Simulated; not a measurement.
## Mg_Si in SiC (P6_3mc), charge +1

Aim: the structure, spin and electronic states of Mg_Si in SiC (P6_3mc) with charge +1. The model is a cell of 108 host atoms with 1 Si taken out and 1 Mg put in.

Program: an electronic-structure code. Level of theory: plane-wave PAW DFT, r2SCAN; relaxation and single points of a defect supercell at fixed charge in a uniform background. Results are calculated unless marked as measured.

## 1. The starting structure

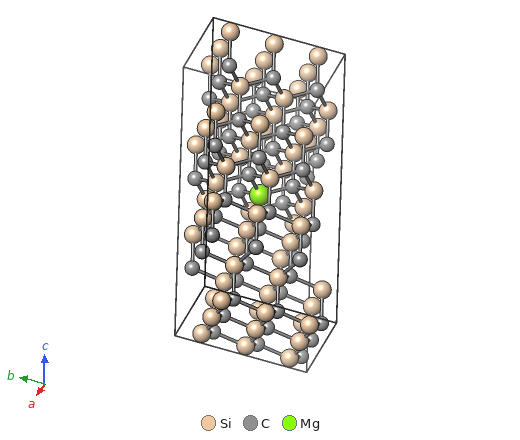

The starting structure, seen from a free direction (silicon light orange, carbon grey, magnesium green). Some periodic images of atoms are drawn too.

The cell holds 108 atoms: 53 Si, 54 C and 1 Mg. Its edges and angles: a = 9.236 Å, b = 9.236 Å, c = 15.108 Å, α = 90.0°, β = 90.0°, γ = 120.0°. It derives from SiC (space group P6_3mc). Nearest the centre at fractional (0.667, 0.667, 0.500): Mg101 at 0.00 Å, C71 at 1.89 Å, C107 at 1.89 Å, C59 at 1.89 Å, C104 at 1.89 Å, Si77 at 3.08 Å, Si53 at 3.08 Å, Si5 at 3.08 Å. The cell carries charge +1.

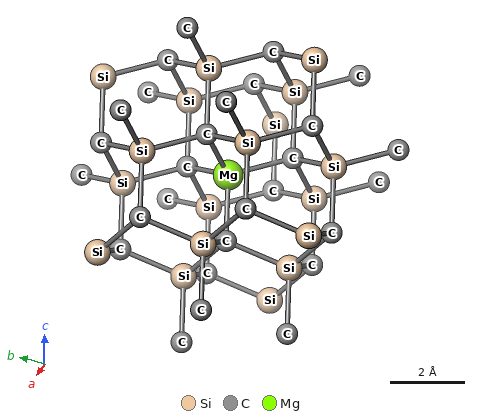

The atoms within 5 Å of the centre.

The host's dielectric constants go in as inputs: (7.09, 7.09, 7.35) for the electrons alone, (10.43, 10.43, 10.95) with the ions, computed on the host (DFPT, PBEsol, on the r2SCAN cell), and a cell off the functional's own equilibrium shifts the ionic part.

The cell's shortest repeat is 9.2 Å.

Spin is on, and the cell's moment is fixed at 3 μB.

## 2. Geometry, r2SCAN

Each atom starts 0.05 Å or so off its site in a random direction: a symmetric start keeps its symmetry, and would miss off-centre moves and Jahn–Teller distortions. Forces are taken at one point at (¼, ¼, ¼). The cell holds 1 electron fewer than the neutral one, with a uniform background that keeps it neutral on the whole. The moment is locked at 3 μB to get this spin state; other moments, where tried, are runs of their own.

Input file qp1_M3.relax/input.yaml:

```yaml
crystal:
  lattice:
    - [3.07866498, 0.0, 0.0]
    - [-1.53933249, 2.66620208, 0.0]
    - [0.0, 0.0, 15.1078644]
  atoms:
    - { symbol: Si, position: [0.33333333, 0.66666667, 0.8329854] }
    - { symbol: Si, position: [0.66666667, 0.33333333, 0.3329854] }
    - { symbol: Si, position: [0.66666667, 0.33333333, 0.66650102] }
    - { symbol: Si, position: [0.33333333, 0.66666667, 0.16650102] }
    - { symbol: Si, position: [0.0, 0.0, 0.49972248] }
    - { symbol: Si, position: [0.0, 0.0, 0.99972248] }
    - { symbol: C, position: [0.0, 0.0, 0.87436694] }
    - { symbol: C, position: [0.0, 0.0, 0.37436694] }
    - { symbol: C, position: [0.33333333, 0.66666667, 0.70799668] }
    - { symbol: C, position: [0.66666667, 0.33333333, 0.20799668] }
    - { symbol: C, position: [0.66666667, 0.33333333, 0.54152848] }
    - { symbol: C, position: [0.33333333, 0.66666667, 0.04152848] }
  supercell: [3, 3, 1]
  defects: [{ substitution: { at: 100, symbol: Mg } }]
total_charge: 1
basis:
  ecutwfc: 500
  xc_grid: 2
hamiltonian:
  xc: r2scan
  pseudopotentials: { kind: paw, paw: { folder: soft_1 } }
kpoints:
  mp_grid: { grid: [1, 1, 1], shift: [0.25, 0.25, 0.25] }
magnetization:
  spin_polarized: true
  initial_magnetization: 3
  spin_locking: { lock_magnetization: hard }
scf:
  occupations: { method: fixed }
  max_iter: 80
output:
  forces: true
  charged_corrections:
    epsilon: [7.09, 7.09, 7.35]
    static_epsilon: [10.43, 10.43, 10.95]
relax:
  f_tol: 0.02
  max_steps: 80
  random_displacement: { amplitude: 0.05, seed: 2743 }
checkpoint:
  write: "../qp1_M3.relax.run"
  compress: false
  write_wavefunctions: true
  write_every: 100000
```

Run with:

```sh
> dft run input.yaml --threads 4 --pin off --max-ram 15073MiB --backend cpu --events-out ev --progress --plain --runs-dir out
```

Numbers of over 12 decimals in the logs are rounded to 6 here.

The program printed:

```text
[... repeated set-up lines and file paths are left out, and long positions are rounded to six places ...]
Warning: This run holds its total moment fixed (magnetization.spin_locking.lock_magnetization: hard) and mixes its density by anderson or broyden (scf.mixing.algorithm, typed or taken by auto). [...]
Engine: dft, x86_64-unknown-linux-gnu
Pseudopotentials: kind: paw
Pseudopotential: Si, paw, valence charge 4, recommended cutoff 500 eV (meta_gga), soft_1/Si.paw
Pseudopotential: C, paw, valence charge 4, recommended cutoff 500 eV (meta_gga), soft_1/C.paw
Pseudopotential: Mg, paw, valence charge 10, recommended cutoff 500 eV (meta_gga), soft_1/Mg.paw
Functional definition: r2SCAN
  parameter k0 = 0.174
  parameter k1 = 0.065
  parameter a1 = 4.9479
  exchange = r2scan_x(k0 = k0, k1 = k1, a1 = a1)
  correlation = r2scan_c
Crystal: 108 atoms, lattice volume = 1116.095 Å³
Basis set: ecut = 500 eV, 28399 PW (Γ), exchange–correlation on 144×144×240 points (8 copies of the dense FFT grid, shifted against one another)
Bands: 328, of which v1, the nominal top of the filled ones, is band 219 counted from 1 (218 counted from 0)
Symmetry: 1 space group operations
k-points: 1
Non-local potential: Si, projectors of the file, l = 0: 2, l = 1: 2, l = 2: 1
Non-local potential: C, projectors of the file, l = 0: 2, l = 1: 2, l = 2: 1
Non-local potential: Mg, projectors of the file, l = 0: 3, l = 1: 2, l = 2: 1
PAW form: soft (Blöchl's): semilocal exchange-correlation on the pseudo side does not see the compensation charge
PAW frozen core: Si, regenerated for the run's functional (the file was generated under x = pbe(κ = 0.804, μ = 0.219515), c = pbe(β = 0.066725))
PAW frozen core: C, regenerated for the run's functional (the file was generated under x = pbe(κ = 0.804, μ = 0.219515), c = pbe(β = 0.066725))
PAW frozen core: Mg, regenerated for the run's functional (the file was generated under x = pbe(κ = 0.804, μ = 0.219515), c = pbe(β = 0.066725))
PAW one-centre angular grid: Si, 302 points (default); XC on 160 Gauss nodes
PAW one-centre angular grid: C, 302 points (default); XC on 219 of its mesh's 2255 points in the sphere
PAW one-centre angular grid: Mg, 302 points (default); XC on 224 Gauss nodes
Initial density: superposition of atomic densities (chi_scale 0.1, normalization cell, long waves kept (reshape's long-wave potential 0.42 eV rms))
Starting moments: Σ|m| = 3 μB on 108 of 108 sites
Initial wavefunctions: pseudopotential atomic-orbital guess
Functional: x = r2scan, c = r2scan; τ floored in thin density (d = 2e-4 eV/Å³)
SCF iter   1: F=—  HF=-49499.377928 eV  |F-HF|=—  |Δ(HF+E_count)|=         —  Δρ=7.32e-2 (↑7.32e-2 ↓7.12e-2)  dr2=3.19e2  dr2_τ=7.40e0  dr2_m=7.65e-2  M=3.000 μB ∫|m|=3.007 μB  β_m=1.20  ethr=3.10e-3  ⟨swp⟩=5.0  Hψ=2222  notcnv=0  defer=212
preconditioner: auto → Resta (q_TF=auto, 2.334 Å⁻¹)  ε∞=3.9  [insulator: Δε(μ)=0.090 eV  Ē_g=13.619 eV  n_scr=244 (ndim 8)  ℏωp=23.0 eV  f_vac=0.000  ε∞_Penn≈3.9]
spin=Collinear: Resta preconditioning applied to the charge; magnetization (m = ρ↑ − ρ↓) channel mixes plain (no charge-response kernel on spin).
SCF iter   2: F=—  HF=-49438.572585 eV  |F-HF|=—  |Δ(HF+E_count)|=    6.08e1  Δρ=4.21e-2 (↑4.21e-2 ↓4.19e-2)  dr2=9.56e1  dr2_τ=4.47e-1  dr2_m=2.03e-1  M=3.000 μB ∫|m|=3.546 μB  β_m=1.20  ethr=3.10e-3  ⟨swp⟩=3.0  Hψ=1115  notcnv=0  defer=211  κ⁻¹=1.0e0(r=1)
SCF iter   3: F=—  HF=-49421.666686 eV  |F-HF|=—  |Δ(HF+E_count)|=    1.69e1  Δρ=1.92e-2 (↑1.81e-2 ↓1.92e-2)  dr2=1.43e1  dr2_τ=5.46e-2  dr2_m=9.62e-2  M=3.000 μB ∫|m|=3.528 μB  β_m=1.20  ethr=3.10e-3  ⟨swp⟩=3.5  Hψ=897  notcnv=0  defer=214  κ⁻¹=8.4e-2(r=2)
SCF iter   4: F=—  HF=-49421.824583 eV  |F-HF|=—  |Δ(HF+E_count)|=   1.58e-1  Δρ=1.11e-2 (↑1.11e-2 ↓1.07e-2)  dr2=3.30e0  dr2_τ=2.17e-2  dr2_m=2.03e-2  M=3.000 μB ∫|m|=3.375 μB  β_m=1.20  ethr=3.10e-3  ⟨swp⟩=3.0  Hψ=1054  notcnv=0  defer=214  κ⁻¹=2.1e-2(r=3)
SCF iter   5: F=—  HF=-49422.361814 eV  |F-HF|=—  |Δ(HF+E_count)|=   5.37e-1  Δρ=6.72e-3 (↑6.14e-3 ↓6.72e-3)  dr2=1.50e0  dr2_τ=7.84e-3  dr2_m=2.43e-2  M=3.000 μB ∫|m|=3.360 μB  β_m=1.20  ethr=7.55e-4  ⟨swp⟩=2.0  Hψ=455  notcnv=0  defer=215  κ⁻¹=2.1e-3(r=4)
SCF iter   6: F=—  HF=-49422.422888 eV  |F-HF|=—  |Δ(HF+E_count)|=   6.11e-2  Δρ=4.33e-3 (↑4.27e-3 ↓4.33e-3)  dr2=4.84e-1  dr2_τ=3.67e-3  dr2_m=7.50e-3  M=3.000 μB ∫|m|=3.368 μB  β_m=1.20  ethr=3.43e-4  ⟨swp⟩=3.0  Hψ=784  notcnv=0  defer=215  κ⁻¹=1.7e-3(r=5)
SCF iter   7: F=—  HF=-49422.520499 eV  |F-HF|=—  |Δ(HF+E_count)|=   9.76e-2  Δρ=1.83e-3 (↑1.03e-3 ↓1.83e-3)  dr2=1.74e-1  dr2_τ=1.41e-3  dr2_m=8.85e-3  M=3.000 μB ∫|m|=3.388 μB  β_m=1.20  ethr=1.11e-4  ⟨swp⟩=3.0  Hψ=883  notcnv=0  defer=215  κ⁻¹=4.2e-4(r=6)
SCF iter   8: F=—  HF=-49422.521509 eV  |F-HF|=—  |Δ(HF+E_count)|=   1.01e-3  Δρ=6.41e-4 (↑5.34e-4 ↓6.41e-4)  dr2=1.62e-2  dr2_τ=1.27e-4  dr2_m=5.38e-4  M=3.000 μB ∫|m|=3.355 μB  β_m=1.20  ethr=3.98e-5  ⟨swp⟩=3.0  Hψ=792  notcnv=0  defer=215  κ⁻¹=4.2e-5(r=7)
SCF iter   9: F=—  HF=-49422.523227 eV  |F-HF|=—  |Δ(HF+E_count)|=   1.72e-3  Δρ=3.11e-4 (↑3.06e-4 ↓3.11e-4)  dr2=2.69e-3  dr2_τ=2.75e-5  dr2_m=7.26e-5  M=3.000 μB ∫|m|=3.345 μB  β_m=1.20  ethr=3.72e-6  ⟨swp⟩=2.5  Hψ=825  notcnv=0  defer=215  κ⁻¹=1.0e-5(r=8)
SCF iter  10: F=—  HF=-49422.523342 eV  |F-HF|=—  |Δ(HF+E_count)|=   1.15e-4  Δρ=2.55e-4 (↑2.22e-4 ↓2.55e-4)  dr2=1.76e-3  dr2_τ=1.28e-5  dr2_m=3.76e-5  M=3.000 μB ∫|m|=3.346 μB  β_m=1.20  ethr=6.16e-7  ⟨swp⟩=2.0  Hψ=823  notcnv=0  defer=215  κ⁻¹=5.0e-6(r=8)
SCF iter  11: F=—  HF=-49422.523720 eV  |F-HF|=—  |Δ(HF+E_count)|=   3.78e-4  Δρ=1.17e-4 (↑1.13e-4 ↓1.17e-4)  dr2=3.32e-4  dr2_τ=3.47e-6  dr2_m=8.72e-6  M=3.000 μB ∫|m|=3.347 μB  β_m=1.20  ethr=4.03e-7  ⟨swp⟩=2.0  Hψ=832  notcnv=0  defer=215  κ⁻¹=1.5e-5(r=8)
SCF iter  12: F=—  HF=-49422.523889 eV  |F-HF|=—  |Δ(HF+E_count)|=   1.68e-4  Δρ=3.49e-5 (↑2.74e-5 ↓3.49e-5)  dr2=5.04e-5  dr2_τ=3.66e-7  dr2_m=2.51e-6  M=3.000 μB ∫|m|=3.346 μB  β_m=1.20  ethr=7.60e-8  ⟨swp⟩=2.0  Hψ=873  notcnv=0  defer=215  κ⁻¹=1.4e-5(r=8)
SCF iter  13: F=—  HF=-49422.523896 eV  |F-HF|=—  |Δ(HF+E_count)|=   7.92e-6  Δρ=1.35e-5 (↑1.20e-5 ↓1.35e-5)  dr2=5.36e-6  dr2_τ=3.91e-8  dr2_m=1.75e-7  M=3.000 μB ∫|m|=3.346 μB  β_m=1.20  ethr=2.29e-9  ⟨swp⟩=2.0  Hψ=1922  notcnv=0  κ⁻¹=6.9e-6(r=8)
SCF iter  14: F=-49422.523895 eV  HF=-49422.523896 eV  |F-HF|=9.46e-7  |Δ(HF+E_count)|=   5.16e-7  Δρ=8.71e-6 (↑7.88e-6 ↓8.71e-6)  dr2=2.24e-6  dr2_τ=1.55e-8  dr2_m=5.33e-8  M=3.000 μB ∫|m|=3.347 μB  ethr=1.23e-9  ⟨swp⟩=3.0  Hψ=1415  notcnv=0
SCF 1 converged in 14 iterations: F = -49422.523895 eV  dr2 = 2.24e-6
  greatest PAW one-centre occupation: 1.000 electrons in one spin orbital (limit 2), on the Mg atom at site 100 (counted from 0), in its partial waves of l = 0
relax step   1: F+E_penalty+E_count = -49422.52389498 eV  Δ(F+E_penalty+E_count) = +0.000e0 eV  max|allowed force component| = 5.147e0 eV/Å  Δτ_max = 0.0000 Å  (14 SCF iters, dr2 threshold 1.00e-5 eV, accepted)
[... the SCF cycles and remarks between the steps are left out from here to the last step ...]
relax step   2: F+E_penalty+E_count = -49426.76742971 eV  Δ(F+E_penalty+E_count) = -4.244e0 eV  max|allowed force component| = 2.543e0 eV/Å  Δτ_max = 0.1274 Å  (9 SCF iters, dr2 threshold 1.00e-4 eV, accepted)
relax step   3: F+E_penalty+E_count = -49428.19923408 eV  Δ(F+E_penalty+E_count) = -1.432e0 eV  max|allowed force component| = 3.167e-1 eV/Å  Δτ_max = 0.1529 Å  (8 SCF iters, dr2 threshold 1.00e-4 eV, accepted)
relax step   4: F+E_penalty+E_count = -49428.21309593 eV  Δ(F+E_penalty+E_count) = -1.386e-2 eV  max|allowed force component| = 1.265e-1 eV/Å  Δτ_max = 0.0209 Å  (8 SCF iters, dr2 threshold 6.27e-6 eV, accepted)
relax step   5: F+E_penalty+E_count = -49428.21859695 eV  Δ(F+E_penalty+E_count) = -5.501e-3 eV  max|allowed force component| = 1.801e-2 eV/Å  Δτ_max = 0.0073 Å  (8 SCF iters, dr2 threshold 1.00e-6 eV, accepted)
iter 1 solved again at ethr=4.11e-11 eV; its pass at ethr=3.10e-3 eV (dr2=1.80e-7 eV) is discarded
SCF iter   1: F=—  HF=-49428.218597 eV  |F-HF|=—  |Δ(HF+E_count)|=         —  Δρ=2.31e-6 (↑1.92e-6 ↓2.31e-6)  dr2=1.80e-7  dr2_τ=1.49e-9  dr2_m=6.73e-9  M=3.000 μB ∫|m|=3.359 μB  β_m=1.20  ethr=4.11e-11  ⟨swp⟩=1.0  Hψ=1478  notcnv=0  defer=208
SCF iter   2: F=-49428.218597 eV  HF=-49428.218597 eV  |F-HF|=1.16e-10  |Δ(HF+E_count)|=   3.28e-8  Δρ=1.55e-6 (↑1.41e-6 ↓1.55e-6)  dr2=9.83e-8  dr2_τ=4.45e-10  dr2_m=7.17e-10  M=3.000 μB ∫|m|=3.359 μB  ethr=2.29e-11  ⟨swp⟩=2.0  Hψ=1844  notcnv=0
SCF 6 converged in 2 iterations: F = -49428.218597 eV  dr2 = 9.83e-8
relax step   6: F+E_penalty+E_count = -49428.21859699 eV  Δ(F+E_penalty+E_count) = -3.652e-8 eV  max|allowed force component| = 1.803e-2 eV/Å  Δτ_max = 0.0000 Å  (2 SCF iters, accepted)
NSCF: frozen V_eff on 1 k-points
the band table was solved once a step of the walk had ended and its energy, with any forces and stress, was formed, with the checks that follow a solve (3481 applications of the Hamiltonian). They found nothing against the state; [...]
iter 1 solved again at ethr=2.24e-11 eV; its pass at ethr=3.10e-3 eV (dr2=9.80e-8 eV) is discarded
SCF iter   1: F=—  HF=-49428.218597 eV  |F-HF|=—  |Δ(HF+E_count)|=         —  Δρ=1.55e-6 (↑1.41e-6 ↓1.55e-6)  dr2=9.82e-8  dr2_τ=4.45e-10  dr2_m=7.21e-10  M=3.000 μB ∫|m|=3.359 μB  β_m=1.20  ethr=2.24e-11  ⟨swp⟩=1.0  Hψ=1826  notcnv=0
SCF iter   2: F=-49428.218597 eV  HF=-49428.218597 eV  |F-HF|=1.30e-8  |Δ(HF+E_count)|=   1.19e-8  Δρ=1.09e-6 (↑1.06e-6 ↓1.09e-6)  dr2=4.47e-8  dr2_τ=2.22e-10  dr2_m=5.70e-11  M=3.000 μB ∫|m|=3.359 μB  ethr=2.24e-11  ⟨swp⟩=3.0  Hψ=1354  notcnv=0
SCF 7 converged in 2 iterations: F = -49428.218597 eV  dr2 = 4.47e-8
NSCF: frozen V_eff on 1 k-points
the band table was solved once a step of the walk had ended and its energy, with any forces and stress, was formed, with the checks that follow a solve (2114 applications of the Hamiltonian). They found nothing against the state; [...]
SCF converged after 2 iterations
Stability not checked: this state was not tested for a lower state beside it, because the mixer in use, unlike msr1, does not test its closes by its own steps (another_mixer; see scf.mixing.algorithm and scf.lower_state_search)
Magnetization: 3.0000 μB (220.0000 up, 217.0000 down)
Absolute magnetization: 3.3666 μB (∫|ρ↑−ρ↓|, with the PAW one-centre terms)
Spin contamination: 0.0207 ħ² per cell (⟨S²⟩ above its minimum at these occupations)
Per-site moments (μB) at R_I (Å): [(8.739396461749373e-5, 0.775284), (-0.000571159, 0.776171), (-0.00122818, 0.774849), [... 105 left out ...]
Free energy (F): -49428.218597 eV
Harris-Foulkes:  -49428.218597 eV  (|F-HF|=1.30e-8)
Internal energy: -49428.218597 eV  (E = F + TS)
E sigma→0 (E₀):  -49428.218597 eV
Fermi energy:    9.111360 (↑ 9.111360, ↓ 9.008463) eV
--- Per-component energies (eV) ---
  E_band       = 1018.685880
  E_kinetic    = 7224.130759
  E_local      = -6949.824341  (includes V_loc(G=0)·N_el)
  E_nonlocal   = 2555.529757
  E_hartree    = 2392.733043
  E_xc         = -5440.340267
  E_vxc        = -6332.703412  (∫ρ·V_xc dr)
  E_paw        = -33259.225736  (= ΣΔE_a)
  E_vpaw       = -559.274962  (= ΣTr[D̂ρ^β])
  E_aug_tail   = 0.000760  (compensation charges beyond the density's cutoff)
  E_vtau       = 295.362275  (kinetic-family band-sum trace: ∫τ·v_τ [+ j·A + Jᵃ·Aᵃ] dr)
  E_ewald      = -15945.807620
  E_core_change = -5.414952  (= ΣΔE_core)
  E_smearing   = -0.000000  (= −TS)
  E_closure    = 0.000000  (closes the sum)
  E_deformation_potential = 18.073644  (in the stress; not in F)
  Σ components = -49428.218597   (vs F -49428.218597, Δ=0.00e0)
--- Forces (eV/Å), atoms counted from 1 ---
  atom   1  Si    -0.00211311    -0.00038636    -0.00158901
  atom   2  Si     0.00255577    -0.00116258    -0.00004621
  [... 2 atoms left out ...]
  atom   5  Si    -0.00753901     0.00542205    -0.00659935
  [... 47 atoms left out ...]
  atom  53  Si    -0.00580186     0.00442219    -0.00621157
  [... 5 atoms left out ...]
  atom  59  C     -0.00880836    -0.00478877     0.00932018
  [... 5 atoms left out ...]
  atom  65  Si     0.00075321     0.00831616     0.00399831
  [... 5 atoms left out ...]
  atom  71  C     -0.00225418     0.00202241     0.00025005
  [... 5 atoms left out ...]
  atom  77  Si    -0.00795829    -0.00574182     0.00415263
  [... 11 atoms left out ...]
  atom  89  Si     0.00993496    -0.00550787    -0.00706214
  [... 11 atoms left out ...]
  atom 101  Mg     0.01630588    -0.01131978    -0.01845266
  [... 2 atoms left out ...]
  atom 104  C     -0.00761521     0.00639776     0.00633344
  [... 2 atoms left out ...]
  atom 107  C      0.00324980     0.01318821     0.01267171
  [... 1 atom left out ...]
  max |Σ_I F_I| component: 4.51e-2 eV/Å
--- Charged-cell corrections in eV (Makov–Payne, q = +1.000 e, ε = [10.430, 10.430, 10.950]) ---
  F (periodic)     = -49428.218597  (uncorrected; the corrections below are reported, never added to it)
  E_corr1          = +0.166523  (monopole, q²α_M/2ε̄L, of the cell on which ε is isotropic)
  F Makov-Payne    = -49428.052074  (F + E_corr1; no measured alignment; for a localised charge, not one spread in a band: unchecked)
  no potential alignment in this run, which stands beside a crystal: run the host's input off dft write-host-input, and read the two finished runs by dft place-levels (neither reads a slab, a wire or a sheet, whose cell leaves a vacuum)
--- Band table (eV) ---
  k-point 0 ↑: bands = ["-67.6032", "-32.7386", "-32.7305", "-32.7268", [... 320 left out ...] "18.1628", "18.1853", "18.1989", "18.2446"]
  k-point 0 ↓: bands = ["-67.5664", "-32.6827", "-32.6716", "-32.6679", [... 320 left out ...] "18.1861", "18.2069", "18.2314", "18.2714"]
--- Relaxed structure (6 steps of the walk, 6 accepted, 0 SCFs on fresh bases) ---
  F+E_penalty+E_count = -49428.21859699 eV   max|allowed force component| = 1.803e-2 eV/Å
  atoms:
    - { symbol: Si, position: [0.111370, 0.222109, 0.832983] }
    - { symbol: Si, position: [0.222273, 0.111880, 0.332360] }
    [... 2 atoms left out ...]
    - { symbol: Si, position: [0.002300, 0.003495, 0.499278] }
    [... 47 atoms left out ...]
    - { symbol: Si, position: [0.331045, 0.331806, 0.499443] }
    [... 5 atoms left out ...]
    - { symbol: C, position: [0.543007, 0.419828, 0.546435] }
    [... 5 atoms left out ...]
    - { symbol: Si, position: [0.330814, 0.665885, 0.498840] }
    [... 5 atoms left out ...]
    - { symbol: C, position: [0.543725, 0.790210, 0.546214] }
    [... 5 atoms left out ...]
    - { symbol: Si, position: [0.667909, 0.003163, 0.498803] }
    [... 11 atoms left out ...]
    - { symbol: Si, position: [0.668244, 0.333441, 0.498817] }
    [... 11 atoms left out ...]
    - { symbol: Mg, position: [0.667082, 0.666747, 0.499362] }
    [... 2 atoms left out ...]
    - { symbol: C, position: [0.666493, 0.667694, 0.359589] }
    [... 2 atoms left out ...]
    - { symbol: C, position: [0.915009, 0.791397, 0.546529] }
    [... 1 atom left out ...]
```

Wall time 7.5 min (4 threads of Intel Xeon Platinum 8259CL at 2.50GHz (Skylake/Cascade Lake), shared host); peak memory 5.4 GiB; 29 min of CPU time.

The steps of the relaxation:

```
step  energy less that of the first step (eV)  largest force component (eV/Å)
   1                                   0.0000                          5.1475
   2                                  -4.2435                          2.5432
   3                                  -5.6753                          0.3167
   4                                  -5.6892                          0.1265
   5                                  -5.6947                          0.0180
   6                                  -5.6947                          0.0180
```

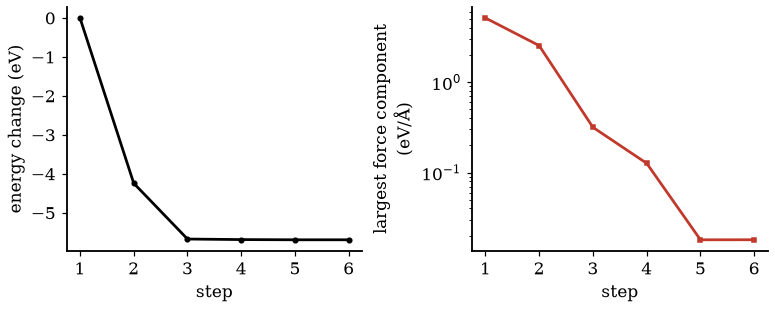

Energy and largest force along the relaxation.

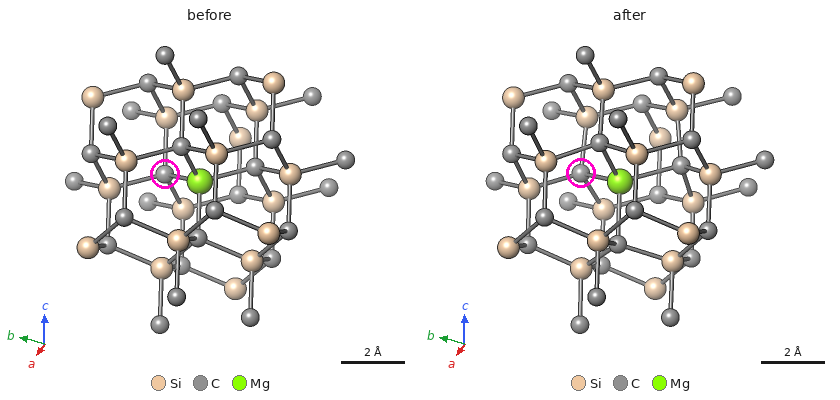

Before and after: the atoms that start within 5 Å of the centre. C107, which moves most, is ringed if it is among them.

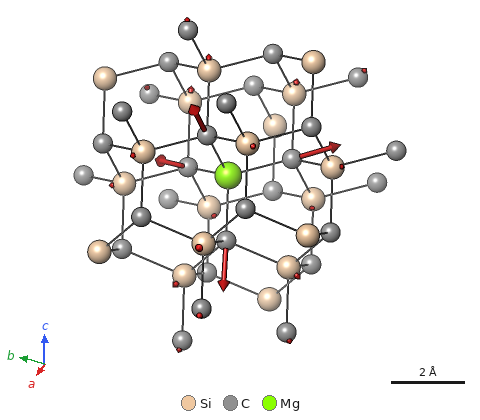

Displacements in the relaxation from the typed sites near the centre, exaggerated, the mean shift taken out; the longest in the cell stands for 0.22 Å.

The atoms that moved most (Å, from the sites as typed, ahead of the random displacement, the mean shift of all atoms taken out):

```
atom      dx      dy      dz  length
C107   0.179   0.107   0.078   0.223
C104  -0.006   0.007  -0.221   0.221
 C59  -0.002  -0.199   0.077   0.213
 C71  -0.166   0.098   0.073   0.206
Si62  -0.027   0.018  -0.023   0.040
Si99   0.000  -0.002   0.037   0.037
Si98   0.020   0.020  -0.021   0.035
Si50  -0.006  -0.024  -0.025   0.035
```

The largest force component ends at 0.0180 eV/Å, within the tolerance of 0.02 eV/Å. The energy fell by 5.69 eV, counted from the randomly displaced start.

Neighbours of Mg101 at the end:

```
atom  distance (Å)
 C71         2.097
 C59         2.099
C107         2.107
C104         2.112
Si89         3.084
Si29         3.089
Si53         3.099
Si65         3.102
 Si5         3.103
Si77         3.103
Si98         3.112
Si99         3.113
Si50         3.114
Si51         3.115
Si63         3.119
Si62         3.121
```

[end of part 1 of 2]

[Logs are printed without paths, hosts, clocks, repeated set-up lines and the standing remarks that a program may print on its own settings, such as how far it seeks lower states.]

[Hosts, paths, dates, database ids (printed as entryN), source tags and the programs' standing remarks are cut or masked in the printed files.]

[A defect's name tells the site on which it was built; relaxed atoms can leave that site.]

[For some hosts the program warned that the k-mesh of the response run may be too coarse for force constants and the static dielectric constant; such warnings are not shown here.]
